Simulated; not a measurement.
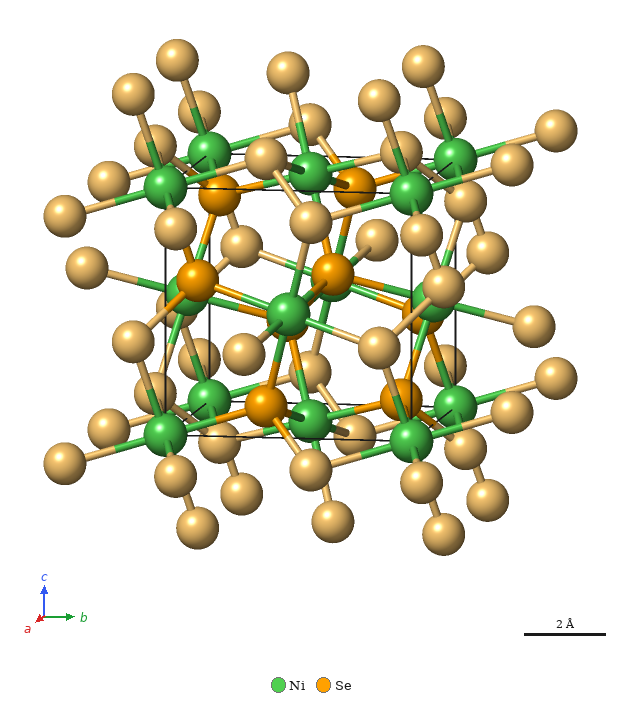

The structure as given in the input (ball-and-stick view of the cell of the calculation, seen slightly off an axis; neighbours outside the cell are drawn fainter). Near neighbours in the crystal (not all of them lie inside the picture): Ni has 6 Se at 2.60 Å; Se has 3 Ni at 2.60 Å and 1 Se at 2.39 Å.

## Geometry relaxation, with input and output: NiSe2 (part 1 of 3)

The run: geometry relaxation of NiSe2 (R-3, 12 atoms in the cell). Method and program: DFT PBE+U, scalar-relativistic, plane waves, PAW, Ueff = 6.2 eV on Ni d, spin-polarised.

The structure derives from an entry of the Crystallography Open Database. Figures and captions count atoms from 1; the log counts them from 0 in places.

## Input file
```yaml
crystal:
  lattice:
    - [6.1965334486, -0.0029372955, -0.0029372955]
    - [-0.0029372955, 6.1965334486, -0.0029372955]
    - [-0.0029372955, -0.0029372955, 6.1965334486]
  atoms:
    - { symbol: Ni, position: [0.0, 0.0, 0.0], spin: 1.72 }
    - { symbol: Ni, position: [0.5, 0.0, 0.5], spin: 1.72 }
    - { symbol: Ni, position: [0.5, 0.5, 0.0], spin: 1.72 }
    - { symbol: Ni, position: [0.0, 0.5, 0.5], spin: 1.72 }
    - { symbol: Se, position: [0.3887172882, 0.3887172882, 0.3887172882] }
    - { symbol: Se, position: [0.1111513249, 0.6111938431, 0.8891009374] }
    - { symbol: Se, position: [0.8891009374, 0.1111513249, 0.6111938431] }
    - { symbol: Se, position: [0.6111938431, 0.8891009374, 0.1111513249] }
    - { symbol: Se, position: [0.6112827118, 0.6112827118, 0.6112827118] }
    - { symbol: Se, position: [0.8888486751, 0.3888061569, 0.1108990626] }
    - { symbol: Se, position: [0.1108990626, 0.8888486751, 0.3888061569] }
    - { symbol: Se, position: [0.3888061569, 0.1108990626, 0.8888486751] }
basis:
  ecutwfc: 420
  ecutrho_ratio: 4
kpoints:
  mp_grid: { grid: [4, 4, 4] }
hamiltonian:
  xc: pbe
  hubbard:
    sites:
      - { species: Ni, l: d, u_eff: 6.2, starting_ns: start.occupation_matrices }
    ns_hold: { iters: 6 }
scf:
  occupations: { method: gaussian, width: 0.05 }
  lower_state_search: "off"
output:
  forces: true
  stress: true
  eigenvalues: true
  populations: true
magnetization:
  spin_polarized: true
relax:
  f_tol: 0.01
  max_steps: 40
  cell: { stress_tol: 0.1, fix: [volume] }
```

Machine: 8 threads of AMD EPYC (Zen 3), 32 GiB of memory available, shared host.

Command:
```bash
dft run input.yaml --threads 8 --pin off --max-ram 22528MiB --backend cpu --events-out ev --progress --plain --runs-dir out
```

## What the program printed
```
Ni: projections on atomic orbitals take those of the free atom [Ne] 3s2 3p6 3d8 4s2, of charge +0.00 (hamiltonian.pseudopotentials.projection_atoms); the dataset's partial waves leave at most 1.6e-6 of an orbital's norm unspanned inside its sphere
Se: projections on atomic orbitals take those of the free atom [Ar] 3d10 4s2 4p4, of charge +0.00 (hamiltonian.pseudopotentials.projection_atoms); the dataset's partial waves leave at most 2.3e-6 of an orbital's norm unspanned inside its sphere
hamiltonian.hubbard.sites[].starting_ns: atoms 0, 1, 2, 3 take their starting occupation matrices from start.occupation_matrices, whose run converged (SHA-256 )
Engine: dft, x86_64-unknown-linux-gnu
Pseudopotentials: kind: paw
Pseudopotential: Ni, paw, valence charge 18, recommended cutoff 420 eV (normal), Ni.paw
Pseudopotential: Se, paw, valence charge 16, recommended cutoff 420 eV (normal), Se.paw
Functional definition: PBE
  parameter kappa = 0.804
  parameter beta = 0.06672455060314922
  exchange = pbe_x(kappa = kappa, mu = beta*pi^2/3)
  correlation = pbe_c(beta = beta)
Crystal: 12 atoms, lattice volume = 237.928 Å³
Basis set: ecut = 420 eV, 4697 PW (Γ), exchange–correlation on 90×90×90 points (8 copies of the dense FFT grid, shifted against one another)
Bands: 125, of which v1, the nominal top of the filled ones, is band 100 counted from 1 (99 counted from 0)
Symmetry: 6 space group operations
Space group: R-3 (ITA 148), of the structure as read, at distance tolerance 6.2e-5 Å
Magnetic group: BNS 148.17 (UNI 1247), of the structure as read, at distance tolerance 6.2e-5 Å
k-points: 14 of 64
Non-local potential: Ni, projectors of the file, l = 0: 3, l = 1: 2, l = 2: 3, l = 3: 1
Non-local potential: Se, projectors of the file, l = 0: 2, l = 1: 2, l = 2: 3, l = 3: 1
PAW form: soft (Blöchl's): semilocal exchange-correlation on the pseudo side does not see the compensation charge
PAW one-centre angular grid: Ni, 590 points (default); XC on 64 Gauss nodes
PAW one-centre angular grid: Se, 590 points (default); XC on 64 Gauss nodes
Initial density: superposition of atomic densities (chi_scale 0.1, normalization cell, long waves kept (reshape's long-wave potential 0.00 eV rms))
Starting moments: Σ|m| = 6.88 μB on 4 of 12 sites
Initial wavefunctions: pseudopotential atomic-orbital guess
Functional: x = pbe(κ = 0.804, μ = 0.2195149727645171), c = pbe(β = 0.06672455060314922)
SCF iter   1: F=—  HF=-67119.116802 eV  |F-HF|=—  |Δ(HF+E_count)|=         —  Δρ=1.97e-1 (↑3.91e-2 ↓1.97e-1)  dr2=1.22e2  dr2_m=1.45e1  M=1.918 μB ∫|m|=1.973 μB  β_m=0.30  ethr=3.10e-3  ⟨swp⟩=5.7  Hψ=11929  notcnv=0  defer=46
preconditioner: auto → Kerker (q_TF=auto, 2.650 Å⁻¹)  [metal: Δε(μ)=0.001 eV  Ē_g=11.876 eV  σ=0.050 eV  W_gap=0.01  n_scr=80 (ndim 8)  ℏωp=22.6 eV  f_vac=0.000  D(μ)=13.18/eV (n_scr^D=122)]
spin=Collinear: Kerker preconditioning applied to the charge; magnetization (m = ρ↑ − ρ↓) channel mixes plain (no charge-response kernel on spin).
SCF iter   2: F=—  HF=-67106.837363 eV  |F-HF|=—  |Δ(HF+E_count)|=    1.23e1  Δρ=7.35e-2 (↑2.43e-2 ↓7.35e-2)  dr2=6.57e0  dr2_m=2.30e0  M=7.769 μB ∫|m|=7.834 μB  β_m=1.00  ethr=3.10e-3  ⟨swp⟩=4.0  Hψ=7817  notcnv=0  defer=479
SCF iter   3: F=—  HF=-67104.692496 eV  |F-HF|=—  |Δ(HF+E_count)|=    2.14e0  Δρ=2.27e-2 (↑2.27e-2 ↓1.98e-2)  dr2=2.45e0  dr2_m=7.39e-2  M=7.563 μB ∫|m|=7.665 μB  β_m=0.30  ethr=3.10e-3  ⟨swp⟩=2.6  Hψ=7048  notcnv=0  defer=470
SCF iter   4: F=—  HF=-67105.131852 eV  |F-HF|=—  |Δ(HF+E_count)|=   4.39e-1  Δρ=1.66e-2 (↑1.22e-2 ↓1.66e-2)  dr2=1.36e0  dr2_m=1.73e-2  M=7.563 μB ∫|m|=7.662 μB  β_m=0.30  ethr=1.23e-3  ⟨swp⟩=2.6  Hψ=6953  notcnv=0  defer=474
Mixer restart at iter 4: flushing history
spin-set hold released at iteration 4 (site moments contracting): the magnetisation degrees of freedom join the quasi-Newton model from the next iteration; the mixer history was flushed
SCF iter   5: F=—  HF=-67105.142907 eV  |F-HF|=—  |Δ(HF+E_count)|=   1.11e-2  Δρ=1.74e-2 (↑3.94e-3 ↓1.74e-2)  dr2=5.38e-1  dr2_m=1.76e-1  M=7.999 μB ∫|m|=8.102 μB  β_m=0.31  ethr=6.82e-4  ⟨swp⟩=2.6  Hψ=6331  notcnv=0  defer=474
SCF iter   6: F=—  HF=-67105.319559 eV  |F-HF|=—  |Δ(HF+E_count)|=   1.77e-1  Δρ=1.06e-2 (↑3.60e-3 ↓1.06e-2)  dr2=1.93e-1  dr2_m=8.36e-2  M=7.996 μB ∫|m|=8.100 μB  β_m=0.19  ethr=2.69e-4  ⟨swp⟩=2.0  Hψ=4348  notcnv=0  defer=474
SCF iter   7: F=—  HF=-67105.436405 eV  |F-HF|=—  |Δ(HF+E_count)|=   1.17e-1  Δρ=3.66e-3 (↑3.66e-3 ↓3.52e-3)  dr2=3.76e-2  dr2_m=1.87e-2  M=7.984 μB ∫|m|=8.088 μB  β_m=0.27  ethr=9.65e-5  ⟨swp⟩=2.0  Hψ=4227  notcnv=0  defer=474
Mixer restart at iter 7: flushing history
SCF iter   8: F=—  HF=-67105.505287 eV  |F-HF|=—  |Δ(HF+E_count)|=         —  Δρ=1.96e-3 (↑1.71e-3 ↓1.96e-3)  dr2=2.99e-2  dr2_m=3.50e-4  M=7.968 μB ∫|m|=8.076 μB  β_m=0.65  ethr=1.88e-5  ⟨swp⟩=2.0  Hψ=4263  notcnv=0  defer=474
SCF iter   9: F=—  HF=-67105.547805 eV  |F-HF|=—  |Δ(HF+E_count)|=   4.25e-2  Δρ=4.82e-3 (↑1.83e-3 ↓4.82e-3)  dr2=6.29e-2  dr2_m=5.82e-3  M=7.999 μB ∫|m|=8.110 μB  β_m=0.62  ethr=1.49e-5  ⟨swp⟩=2.5  Hψ=6427  notcnv=0  defer=474
SCF iter  10: F=—  HF=-67105.545064 eV  |F-HF|=—  |Δ(HF+E_count)|=   2.74e-3  Δρ=1.02e-3 (↑1.02e-3 ↓6.40e-4)  dr2=5.06e-3  dr2_m=2.21e-4  M=7.994 μB ∫|m|=8.104 μB  β_m=0.68  ethr=1.49e-5  ⟨swp⟩=2.0  Hψ=6551  notcnv=0  defer=474
SCF iter  11: F=—  HF=-67105.548094 eV  |F-HF|=—  |Δ(HF+E_count)|=   3.03e-3  Δρ=6.38e-4 (↑2.46e-4 ↓6.38e-4)  dr2=1.39e-3  dr2_m=2.01e-4  M=7.998 μB ∫|m|=8.110 μB  β_m=0.81  ethr=2.53e-6  ⟨swp⟩=2.0  Hψ=5969  notcnv=0  defer=474
SCF iter  12: F=—  HF=-67105.548518 eV  |F-HF|=—  |Δ(HF+E_count)|=   4.24e-4  Δρ=1.05e-4 (↑1.05e-4 ↓1.01e-4)  dr2=1.12e-4  dr2_m=1.81e-7  M=7.998 μB ∫|m|=8.110 μB  β_m=0.76  ethr=6.97e-7  ⟨swp⟩=2.5  Hψ=4817  notcnv=0  defer=474
SCF iter  13: F=—  HF=-67105.548559 eV  |F-HF|=—  |Δ(HF+E_count)|=   4.10e-5  Δρ=1.42e-4 (↑7.68e-5 ↓1.42e-4)  dr2=9.38e-5  dr2_m=3.35e-6  M=7.998 μB ∫|m|=8.110 μB  β_m=0.88  ethr=5.58e-8  ⟨swp⟩=2.0  Hψ=5378  notcnv=0  defer=474
SCF iter  14: F=—  HF=-67105.548509 eV  |F-HF|=—  |Δ(HF+E_count)|=   4.98e-5  Δρ=4.19e-5 (↑2.39e-5 ↓4.19e-5)  dr2=9.87e-6  dr2_m=2.61e-7  M=7.998 μB ∫|m|=8.110 μB  β_m=0.88  ethr=4.69e-8  ⟨swp⟩=2.0  Hψ=4023  notcnv=0  defer=474
SCF iter  15: F=—  HF=-67105.548512 eV  |F-HF|=—  |Δ(HF+E_count)|=   2.86e-6  Δρ=5.51e-5 (↑2.76e-5 ↓5.51e-5)  dr2=1.01e-5  dr2_m=5.08e-7  M=7.998 μB ∫|m|=8.110 μB  β_m=0.68  ethr=4.94e-9  ⟨swp⟩=2.0  Hψ=5745  notcnv=0  defer=474
SCF iter  16: F=—  HF=-67105.548511 eV  |F-HF|=—  |Δ(HF+E_count)|=   1.28e-6  Δρ=1.49e-5 (↑7.24e-6 ↓1.49e-5)  dr2=7.22e-7  dr2_m=4.48e-8  M=7.998 μB ∫|m|=8.110 μB  β_m=0.84  ethr=4.94e-9  ⟨swp⟩=2.0  Hψ=5370  notcnv=0  defer=474
SCF iter  17: F=-67105.548511 eV  HF=-67105.548511 eV  |F-HF|=8.40e-9  |Δ(HF+E_count)|=   3.01e-8  Δρ=2.79e-6 (↑1.77e-6 ↓2.79e-6)  dr2=3.70e-8  dr2_m=1.90e-9  M=7.998 μB ∫|m|=8.110 μB  ethr=5.00e-11  ⟨swp⟩=9.1  Hψ=19026  notcnv=0
SCF 1 converged in 17 iterations: F = -67105.548511 eV  dr2 = 3.70e-8
  greatest PAW one-centre occupation: 1.002 electrons in one spin orbital (limit 2), on the Ni atom at site 0 (counted from 0), in its partial waves of l = 1
relax step   1: F+E_penalty+E_count = -67105.54851075 eV  Δ(F+E_penalty+E_count) = +0.000e0 eV  max|allowed force component| = 5.548e-2 eV/Å  Δτ_max = 0.0000 Å  P = +0.173 GPa  Ω = 237.928 Å³  fix = [volume]  reactions: volume +0.173 GPa  (17 SCF iters, dr2 threshold 1.00e-7 eV, accepted)
Initial density: handed on by an earlier stage of this run
Starting moments: Σ|m| = 6.88 μB on 4 of 12 sites; this step starts from the density that it was given
Initial wavefunctions: those handed on with the density
iter 1 solved again at ethr=7.77e-8 eV; its pass at ethr=3.10e-3 eV (dr2=1.55e-4 eV) is discarded
```
